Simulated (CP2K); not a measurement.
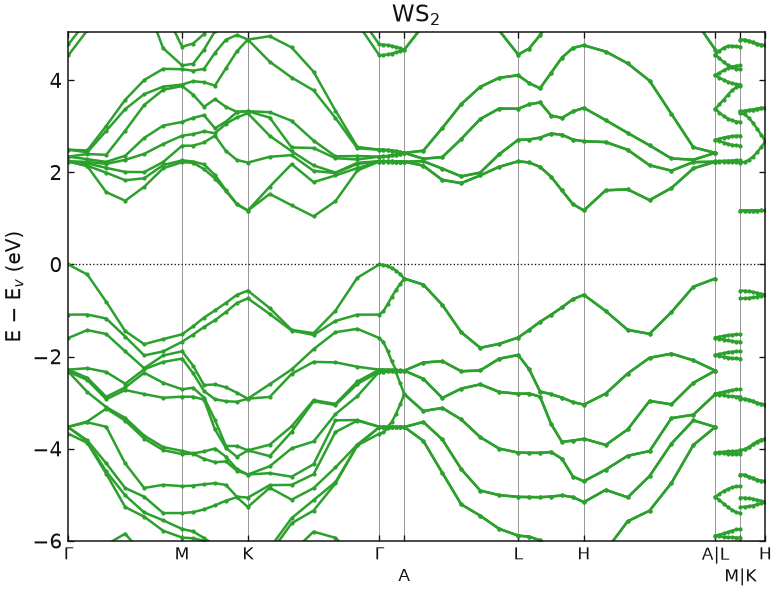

Band structure. Energies are counted from the top of the valence band. The path has few k points, so lines between them are rough.

Question: What lattice type does the k path imply?

Answer: A hexagonal (primitive) lattice: the path Γ–M–K–Γ–A–L–H–A|L–M|K–H runs through the special points of its Brillouin zone.

System: WS₂, space group P6_3/mmc, 6 atoms in the cell.

```cif
data_structure
_symmetry_space_group_name_H-M 'P6_3/mmc'
_symmetry_Int_Tables_number 194
_cell_length_a 3.1800
_cell_length_b 3.1800
_cell_length_c 12.5000
_cell_angle_alpha 90.000
_cell_angle_beta 90.000
_cell_angle_gamma 120.000
_cell_volume 109.47
loop_
_atom_site_label
_atom_site_type_symbol
_atom_site_symmetry_multiplicity
_atom_site_Wyckoff_symbol
_atom_site_fract_x
_atom_site_fract_y
_atom_site_fract_z
_atom_site_occupancy
W1 W 2 c 0.66667 0.33333 0.75000 1
S1 S 4 f 0.66667 0.33333 0.37500 1
```

Computed with CP2K 2026.2: PBE, POTENTIAL_UZH W GTH-PBE-q14, S GTH-PBE-q6; TZV2P-MOLOPT-PBE-GTH basis, no spin polarisation, no spin-orbit coupling, 10×10×3 k mesh, Fermi-Dirac smearing of 0.05 eV.

Question: What does the band structure say about the gap?

Answer: The material is gapped. The gap along this path is 1.04 eV and indirect, from the valence-band top at Γ to the conduction-band bottom between K and Γ; the smallest direct gap is 1.74 eV, at K.

Question: How much do the top valence band and the lowest conduction band disperse along the path?

Answer: The top valence band spans 1.8 eV and the lowest conduction band 1.2 eV.

Question: What are the direct gaps at M, H and Γ?

Answer: The direct gaps are 3.74 eV at M, 1.83 eV at H and 2.24 eV at Γ.

Question: How many bands meet at the valence-band top?

Answer: The top valence level at Γ is a single band, not degenerate (spin aside).

The basis of atomic orbitals isn't converged, which shifts gaps and empty levels. Spin-orbit coupling is left out, which matters for W. LDA, GGA and most meta-GGA functionals understate gaps.

The PBE band structure behind this (6 atoms in its input) took 75 s on 4 MPI ranks of Arm Neoverse N1. The command was `OMP_NUM_THREADS=1 mpirun -n 4 cp2k.psmp -i ws2_bands.inp -o ws2_bands.out`. The host was shared with other jobs, which can slow a run.
